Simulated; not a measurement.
## Run report: EuCu₃Pd₂, single-point calculation (part 1 of 2)

The run: single-point calculation of EuCu₃Pd₂ (P6/mmm, 6 atoms in the cell). Method and program: DFT PBEsol, scalar-relativistic, plane waves, PAW, spin-polarised.

The structure derives from a Materials Project entry. Figures and captions count atoms from 1; the log counts them from 0 in places.

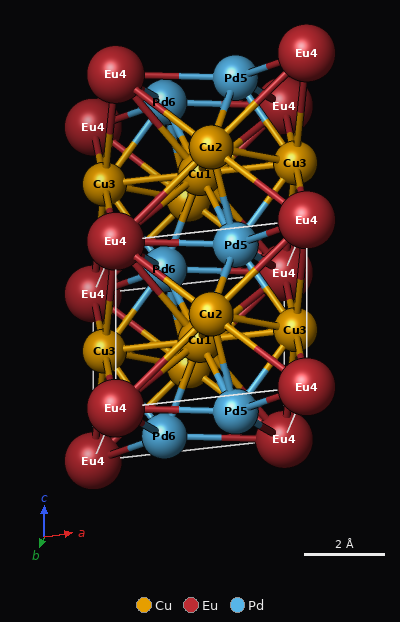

Fig. 1: The structure (ball-and-stick view of the cell of the calculation, repeated 1 × 1 × 2, seen at an oblique angle; atoms are numbered from 1 in the order of the input). An atom can appear more than once, as a periodic image.

The input
```yaml
crystal:
  lattice:
    - [5.22545058, 0.0, 0.0]
    - [-2.61272529, 4.52537295, 0.0]
    - [0.0, 0.0, 4.31745927]
  atoms:
    - { symbol: Cu, position: [0.5, 0.5, 0.5] }
    - { symbol: Cu, position: [0.5, 0.0, 0.5] }
    - { symbol: Cu, position: [0.0, 0.5, 0.5] }
    - { symbol: Eu, position: [0.0, 0.0, 0.0], spin: 7.0 }
    - { symbol: Pd, position: [0.6666666667, 0.3333333333, 0.0] }
    - { symbol: Pd, position: [0.3333333333, 0.6666666667, 0.0] }
basis:
  ecutwfc: 420
kpoints:
  mp_grid: { grid: [6, 6, 4] }
hamiltonian:
  xc: pbesol
scf:
  occupations: { method: gaussian, width: 0.1 }
  lower_state_search: "off"
output:
  forces: true
  stress: true
  eigenvalues: true
  populations: true
  hubbard: { sites: [{ species: Eu, l: f }] }
magnetization:
  spin_polarized: true
```

Run as:
```bash
dft run input.yaml --threads 8 --pin off --max-ram 14336MiB --backend cpu --events-out ev --progress --plain --runs-dir out
```

Output
```
Eu: projections on atomic orbitals take those of the free atom [Kr 4d10] 4f7 5s2 5p6 5d0 6s2, of charge +0.00 (hamiltonian.pseudopotentials.projection_atoms); the dataset's partial waves leave at most 1.0e-3 of an orbital's norm unspanned inside its sphere
Engine: dft, x86_64-unknown-linux-gnu
Pseudopotentials: kind: paw
Pseudopotential: Cu, paw, valence charge 19, recommended cutoff 420 eV (normal), Cu.paw
Pseudopotential: Eu, paw, valence charge 17, recommended cutoff 420 eV (normal), Eu.paw
Pseudopotential: Pd, paw, valence charge 18, recommended cutoff 420 eV (normal), Pd.paw
Functional definition: PBEsol
  exchange = pbesol_x
  correlation = pbesol_c
Crystal: 6 atoms, lattice volume = 102.095 Å³
Basis set: ecut = 420 eV, 2001 PW (Γ), exchange–correlation on 72×72×60 points (8 copies of the dense FFT grid, shifted against one another)
Bands: 71, of which v1, the nominal top of the filled ones, is band 55 counted from 1 (54 counted from 0)
Symmetry: 24 space group operations
Space group: P6/mmm (ITA 191), of the structure as read, at distance tolerance 4.7e-5 Å
Magnetic group: BNS 191.233 (UNI 1463), of the structure as read, at distance tolerance 4.7e-5 Å
k-points: 21 of 144
Non-local potential: Cu, projectors of the file, l = 0: 3, l = 1: 2, l = 2: 3, l = 3: 1
Non-local potential: Eu, projectors of the file, l = 0: 3, l = 1: 2, l = 2: 2, l = 3: 3
Non-local potential: Pd, projectors of the file, l = 0: 2, l = 1: 2, l = 2: 2, l = 3: 1
PAW form: soft (Blöchl's): semilocal exchange-correlation on the pseudo side does not see the compensation charge
PAW frozen core: Cu, regenerated for the run's functional, and the local potential with it (the file was generated under x = pbe(κ = 0.804, μ = 0.2195149727645171), c = pbe(β = 0.06672455060314922))
PAW frozen core: Eu, regenerated for the run's functional, and the local potential with it (the file was generated under x = pbe(κ = 0.804, μ = 0.2195149727645171), c = pbe(β = 0.06672455060314922))
PAW frozen core: Pd, regenerated for the run's functional, and the local potential with it (the file was generated under x = pbe(κ = 0.804, μ = 0.2195149727645171), c = pbe(β = 0.06672455060314922))
PAW one-centre angular grid: Cu, 590 points (default); XC on 64 Gauss nodes
PAW one-centre angular grid: Eu, 590 points (default); XC on 64 Gauss nodes
PAW one-centre angular grid: Pd, 590 points (default); XC on 64 Gauss nodes
Initial density: superposition of atomic densities (chi_scale 0.1, normalization cell)
Starting moments: Σ|m| = 7 μB on 1 of 6 sites
Initial wavefunctions: pseudopotential atomic-orbital guess
Functional: x = pbesol(κ = 0.804, μ = 0.12345679012345678), c = pbesol(β = 0.046)
SCF iter   1: F=—  HF=-42256.876060 eV  |F-HF|=—  |Δ(HF+E_count)|=         —  Δρ=4.33e-1 (↑2.97e-1 ↓4.33e-1)  dr2=6.32e2  dr2_m=9.97e0  M=2.321 μB ∫|m|=2.423 μB  β_m=0.30  ethr=3.10e-3  ⟨swp⟩=5.9  Hψ=9871  notcnv=0  defer=12
preconditioner: auto → Kerker (q_TF=auto, 2.762 Å⁻¹)  [metal: Δε(μ)=0.008 eV  Ē_g=7.299 eV  σ=0.100 eV  W_gap=0.05  n_scr=26 (ndim 8)  ℏωp=30.3 eV  f_vac=0.000  D(μ)=20.01/eV (n_scr^D=356)]
spin=Collinear: Kerker preconditioning applied to the charge; magnetization (m = ρ↑ − ρ↓) channel mixes plain (no charge-response kernel on spin).
SCF iter   2: F=—  HF=-42350.102351 eV  |F-HF|=—  |Δ(HF+E_count)|=    9.32e1  Δρ=4.85e-1 (↑4.85e-1 ↓2.69e-1)  dr2=5.88e2  dr2_m=1.39e1  M=0.329 μB ∫|m|=0.458 μB  β_m=0.30  ethr=3.10e-3  ⟨swp⟩=6.0  Hψ=8638  notcnv=0  defer=271
SCF iter   3: F=—  HF=-42266.154478 eV  |F-HF|=—  |Δ(HF+E_count)|=    8.39e1  Δρ=3.94e-1 (↑3.94e-1 ↓2.41e-1)  dr2=4.25e2  dr2_m=6.65e0  M=0.246 μB ∫|m|=0.437 μB  β_m=0.30  ethr=3.10e-3  ⟨swp⟩=4.3  Hψ=6777  notcnv=0  defer=351
SCF iter   4: F=—  HF=-44000.745258 eV  |F-HF|=—  |Δ(HF+E_count)|=    1.73e3  Δρ=1.13e0 (↑1.09e0 ↓1.13e0)  dr2=6.01e3  dr2_m=1.28e0  M=0.069 μB ∫|m|=0.227 μB  β_m=0.30  ethr=3.10e-3  ⟨swp⟩=12.0  Hψ=23780  notcnv=0  defer=290
SCF iter   5: F=—  HF=-42649.733626 eV  |F-HF|=—  |Δ(HF+E_count)|=    1.35e3  Δρ=6.96e-1 (↑6.77e-1 ↓6.96e-1)  dr2=2.60e3  dr2_m=2.43e-1  M=0.421 μB ∫|m|=0.468 μB  β_m=0.30  ethr=3.10e-3  ⟨swp⟩=10.1  Hψ=17601  notcnv=1  defer=201
SCF iter   6: F=—  HF=-42499.168730 eV  |F-HF|=—  |Δ(HF+E_count)|=    1.51e2  Δρ=5.90e-1 (↑5.82e-1 ↓5.90e-1)  dr2=1.50e3  dr2_m=6.01e-2  M=0.270 μB ∫|m|=0.386 μB  β_m=0.30  ethr=3.10e-3  ⟨swp⟩=5.4  Hψ=8986  notcnv=0  defer=265
SCF iter   7: F=—  HF=-42252.596199 eV  |F-HF|=—  |Δ(HF+E_count)|=    2.47e2  Δρ=3.99e-1 (↑3.96e-1 ↓3.99e-1)  dr2=6.92e2  dr2_m=4.82e-2  M=0.109 μB ∫|m|=0.119 μB  β_m=0.30  ethr=3.10e-3  ⟨swp⟩=7.6  Hψ=10030  notcnv=0  defer=295
SCF iter   8: F=—  HF=-42307.530718 eV  |F-HF|=—  |Δ(HF+E_count)|=    5.49e1  Δρ=3.48e-1 (↑3.48e-1 ↓3.45e-1)  dr2=5.10e2  dr2_m=2.14e-2  M=0.044 μB ∫|m|=0.087 μB  β_m=0.30  ethr=3.10e-3  ⟨swp⟩=11.3  Hψ=10670  notcnv=0  defer=346
SCF iter   9: F=—  HF=-42239.622537 eV  |F-HF|=—  |Δ(HF+E_count)|=    6.79e1  Δρ=2.38e-1 (↑2.38e-1 ↓2.27e-1)  dr2=5.25e0  dr2_m=4.94e1  M=5.196 μB ∫|m|=5.199 μB  β_m=1.00  ethr=3.10e-3  ⟨swp⟩=6.7  Hψ=7682  notcnv=1  defer=364
SCF iter  10: F=—  HF=-42248.366069 eV  |F-HF|=—  |Δ(HF+E_count)|=    8.74e0  Δρ=5.97e-1 (↑2.04e-1 ↓5.97e-1)  dr2=6.93e2  dr2_m=3.93e1  M=0.229 μB ∫|m|=0.580 μB  β_m=0.30  ethr=3.10e-3  ⟨swp⟩=5.2  Hψ=7031  notcnv=0  defer=208
SCF iter  11: F=—  HF=-42254.910260 eV  |F-HF|=—  |Δ(HF+E_count)|=    6.54e0  Δρ=4.20e-1 (↑4.20e-1 ↓1.88e-1)  dr2=4.00e2  dr2_m=1.34e1  M=0.180 μB ∫|m|=0.313 μB  β_m=0.30  ethr=3.10e-3  ⟨swp⟩=6.0  Hψ=6674  notcnv=0  defer=244
SCF iter  12: F=—  HF=-42262.277653 eV  |F-HF|=—  |Δ(HF+E_count)|=    7.37e0  Δρ=4.90e-1 (↑3.21e-1 ↓4.90e-1)  dr2=7.12e2  dr2_m=7.06e0  M=0.105 μB ∫|m|=0.217 μB  β_m=0.30  ethr=3.10e-3  ⟨swp⟩=4.2  Hψ=7255  notcnv=0  defer=370
SCF iter  13: F=—  HF=-42242.431981 eV  |F-HF|=—  |Δ(HF+E_count)|=    1.98e1  Δρ=2.33e-1 (↑4.65e-2 ↓2.33e-1)  dr2=7.72e1  dr2_m=1.08e1  M=3.721 μB ∫|m|=3.723 μB  β_m=1.00  ethr=3.10e-3  ⟨swp⟩=4.6  Hψ=6083  notcnv=0  defer=310
SCF iter  14: F=—  HF=-42238.684584 eV  |F-HF|=—  |Δ(HF+E_count)|=    3.75e0  Δρ=1.40e-1 (↑3.85e-2 ↓1.40e-1)  dr2=3.05e1  dr2_m=3.78e0  M=5.143 μB ∫|m|=5.161 μB  β_m=1.00  ethr=3.10e-3  ⟨swp⟩=3.3  Hψ=5652  notcnv=0  defer=229
SCF iter  15: F=—  HF=-42238.423853 eV  |F-HF|=—  |Δ(HF+E_count)|=   2.61e-1  Δρ=7.86e-2 (↑4.76e-2 ↓7.86e-2)  dr2=4.62e0  dr2_m=3.08e0  M=6.150 μB ∫|m|=6.280 μB  β_m=0.30  ethr=3.10e-3  ⟨swp⟩=2.0  Hψ=3759  notcnv=0  defer=232
Mixer restart at iter 15: flushing history
spin-set hold released at iteration 15 (site moments' squared step at or under half its running peak, from the soft ceiling on): the magnetisation degrees of freedom join the quasi-Newton model from the next iteration; the mixer history was flushed
SCF iter  16: F=—  HF=-42242.746941 eV  |F-HF|=—  |Δ(HF+E_count)|=    4.32e0  Δρ=1.26e-1 (↑1.26e-1 ↓4.66e-2)  dr2=6.08e0  dr2_m=6.86e0  M=7.166 μB ∫|m|=7.172 μB  β_m=0.65  ethr=3.10e-3  ⟨swp⟩=3.5  Hψ=4913  notcnv=0  defer=239
SCF iter  17: F=—  HF=-42249.956475 eV  |F-HF|=—  |Δ(HF+E_count)|=    7.21e0  Δρ=3.62e-1 (↑3.62e-1 ↓4.18e-2)  dr2=1.56e2  dr2_m=2.80e1  M=3.197 μB ∫|m|=3.245 μB  β_m=0.40  ethr=3.10e-3  ⟨swp⟩=5.0  Hψ=6096  notcnv=0  defer=308  recentre
SCF iter  18: F=—  HF=-42246.942602 eV  |F-HF|=—  |Δ(HF+E_count)|=    3.01e0  Δρ=8.43e-2 (↑8.43e-2 ↓1.85e-2)  dr2=5.65e0  dr2_m=2.01e0  M=7.221 μB ∫|m|=7.224 μB  β_m=0.35  ethr=3.10e-3  ⟨swp⟩=4.7  Hψ=7527  notcnv=0  defer=238
SCF iter  19: F=—  HF=-42246.810774 eV  |F-HF|=—  |Δ(HF+E_count)|=   1.32e-1  Δρ=6.56e-2 (↑6.56e-2 ↓6.17e-3)  dr2=4.41e0  dr2_m=1.01e0  M=7.219 μB ∫|m|=7.223 μB  β_m=0.38  ethr=3.10e-3  ⟨swp⟩=2.6  Hψ=3743  notcnv=0  defer=270
SCF iter  20: F=—  HF=-42246.565079 eV  |F-HF|=—  |Δ(HF+E_count)|=   2.46e-1  Δρ=5.66e-2 (↑5.66e-2 ↓4.90e-3)  dr2=3.47e0  dr2_m=7.36e-1  M=7.213 μB ∫|m|=7.219 μB  β_m=0.65  ethr=3.10e-3  ⟨swp⟩=1.9  Hψ=3688  notcnv=0  defer=269
SCF iter  21: F=—  HF=-42246.282514 eV  |F-HF|=—  |Δ(HF+E_count)|=   2.83e-1  Δρ=4.61e-2 (↑4.61e-2 ↓2.78e-3)  dr2=2.33e0  dr2_m=5.00e-1  M=7.196 μB ∫|m|=7.210 μB  β_m=0.49  ethr=3.10e-3  ⟨swp⟩=2.5  Hψ=3147  notcnv=0  defer=269
SCF iter  22: F=—  HF=-42246.141527 eV  |F-HF|=—  |Δ(HF+E_count)|=   1.41e-1  Δρ=3.88e-2 (↑3.88e-2 ↓3.12e-3)  dr2=1.69e0  dr2_m=3.53e-1  M=7.160 μB ∫|m|=7.186 μB  β_m=0.32  ethr=2.11e-3  ⟨swp⟩=2.5  Hψ=3386  notcnv=0  defer=272
SCF iter  23: F=—  HF=-42245.968438 eV  |F-HF|=—  |Δ(HF+E_count)|=   1.73e-1  Δρ=2.62e-3 (↑2.62e-3 ↓2.09e-3)  dr2=8.65e-3  dr2_m=3.06e-3  M=6.666 μB ∫|m|=6.871 μB  β_m=0.56  ethr=1.54e-3  ⟨swp⟩=3.6  Hψ=3720  notcnv=0  defer=275
SCF iter  24: F=—  HF=-42245.977835 eV  |F-HF|=—  |Δ(HF+E_count)|=   9.40e-3  Δρ=1.25e-2 (↑1.25e-2 ↓1.50e-3)  dr2=1.81e-1  dr2_m=3.57e-2  M=6.584 μB ∫|m|=6.779 μB  β_m=0.56  ethr=7.87e-6  ⟨swp⟩=2.7  Hψ=5167  notcnv=0  defer=270
SCF iter  25: F=—  HF=-42245.977640 eV  |F-HF|=—  |Δ(HF+E_count)|=   1.94e-4  Δρ=1.30e-2 (↑1.30e-2 ↓9.05e-4)  dr2=1.94e-1  dr2_m=3.95e-2  M=6.818 μB ∫|m|=7.010 μB  β_m=0.75  ethr=7.87e-6  ⟨swp⟩=2.6  Hψ=4626  notcnv=0  defer=270
SCF iter  26: F=—  HF=-42245.970839 eV  |F-HF|=—  |Δ(HF+E_count)|=   6.80e-3  Δρ=1.85e-3 (↑1.85e-3 ↓5.28e-4)  dr2=4.57e-3  dr2_m=7.54e-4  M=6.678 μB ∫|m|=6.909 μB  β_m=0.73  ethr=7.87e-6  ⟨swp⟩=2.5  Hψ=4558  notcnv=0  defer=270
SCF iter  27: F=—  HF=-42245.970806 eV  |F-HF|=—  |Δ(HF+E_count)|=   3.29e-5  Δρ=1.94e-3 (↑1.94e-3 ↓3.92e-4)  dr2=4.62e-3  dr2_m=8.54e-4  M=6.643 μB ∫|m|=6.874 μB  β_m=0.60  ethr=4.15e-6  ⟨swp⟩=2.2  Hψ=3864  notcnv=0  defer=270
SCF iter  28: F=—  HF=-42245.971071 eV  |F-HF|=—  |Δ(HF+E_count)|=   2.65e-4  Δρ=3.29e-3 (↑3.29e-3 ↓2.77e-4)  dr2=1.22e-2  dr2_m=2.56e-3  M=6.632 μB ∫|m|=6.861 μB  β_m=0.80  ethr=4.15e-6  ⟨swp⟩=1.1  Hψ=2752  notcnv=0  defer=270  recentre
SCF iter  29: F=—  HF=-42245.970619 eV  |F-HF|=—  |Δ(HF+E_count)|=   4.52e-4  Δρ=2.61e-4 (↑2.36e-4 ↓2.61e-4)  dr2=1.34e-4  dr2_m=1.38e-5  M=6.660 μB ∫|m|=6.893 μB  β_m=0.61  ethr=4.15e-6  ⟨swp⟩=1.9  Hψ=2915  notcnv=0  defer=270
SCF iter  30: F=—  HF=-42245.970594 eV  |F-HF|=—  |Δ(HF+E_count)|=   2.56e-5  Δρ=2.31e-4 (↑2.31e-4 ↓9.20e-5)  dr2=7.43e-5  dr2_m=1.40e-5  M=6.656 μB ∫|m|=6.889 μB  β_m=0.80  ethr=1.22e-7  ⟨swp⟩=2.0  Hψ=4007  notcnv=0  defer=270
SCF iter  31: F=—  HF=-42245.970584 eV  |F-HF|=—  |Δ(HF+E_count)|=   9.90e-6  Δρ=7.00e-5 (↑7.00e-5 ↓3.98e-5)  dr2=9.00e-6  dr2_m=1.24e-6  M=6.657 μB ∫|m|=6.891 μB  β_m=0.90  ethr=6.76e-8  ⟨swp⟩=1.0  Hψ=2835  notcnv=0  defer=270
SCF iter  32: F=—  HF=-42245.970584 eV  |F-HF|=—  |Δ(HF+E_count)|=   2.81e-7  Δρ=3.87e-5 (↑3.87e-5 ↓5.32e-6)  dr2=8.48e-7  dr2_m=3.40e-7  M=6.657 μB ∫|m|=6.891 μB  β_m=0.63  ethr=8.19e-9  ⟨swp⟩=1.7  Hψ=3236  notcnv=0  defer=270
SCF iter  33: F=—  HF=-42245.970583 eV  |F-HF|=—  |Δ(HF+E_count)|=   2.38e-7  Δρ=1.62e-5 (↑1.62e-5 ↓3.84e-6)  dr2=4.31e-7  dr2_m=6.15e-8  M=6.657 μB ∫|m|=6.891 μB  β_m=0.69  ethr=7.71e-10  ⟨swp⟩=2.0  Hψ=3602  notcnv=0  defer=270
SCF iter  34: F=—  HF=-42245.970583 eV  |F-HF|=—  |Δ(HF+E_count)|=   1.64e-8  Δρ=1.18e-5 (↑1.18e-5 ↓2.26e-6)  dr2=1.47e-7  dr2_m=3.30e-8  M=6.658 μB ∫|m|=6.892 μB  β_m=0.70  ethr=3.92e-10  ⟨swp⟩=1.6  Hψ=2978  notcnv=0  defer=270
SCF iter  35: F=-42245.970583 eV  HF=-42245.970583 eV  |F-HF|=1.13e-8  |Δ(HF+E_count)|=   5.08e-9  Δρ=3.42e-6 (↑3.42e-6 ↓4.85e-7)  dr2=1.15e-8  dr2_m=2.86e-9  M=6.658 μB ∫|m|=6.891 μB  ethr=9.09e-11  ⟨swp⟩=13.3  Hψ=15922  notcnv=0
SCF 1 converged in 35 iterations: F = -42245.970583 eV  dr2 = 1.15e-8
  greatest PAW one-centre occupation: 1.000 electrons in one spin orbital (limit 2), on the Eu atom at site 3 (counted from 0), in its partial waves of l = 0
```

Timing: the PBEsol single point behind this (6 atoms in its input) needed 6.8 s (wall time) on 8 threads of Intel Xeon Platinum 8488C (Sapphire Rapids), with a peak memory of 0.82 GiB. The host was shared with other jobs. The program was a development build.
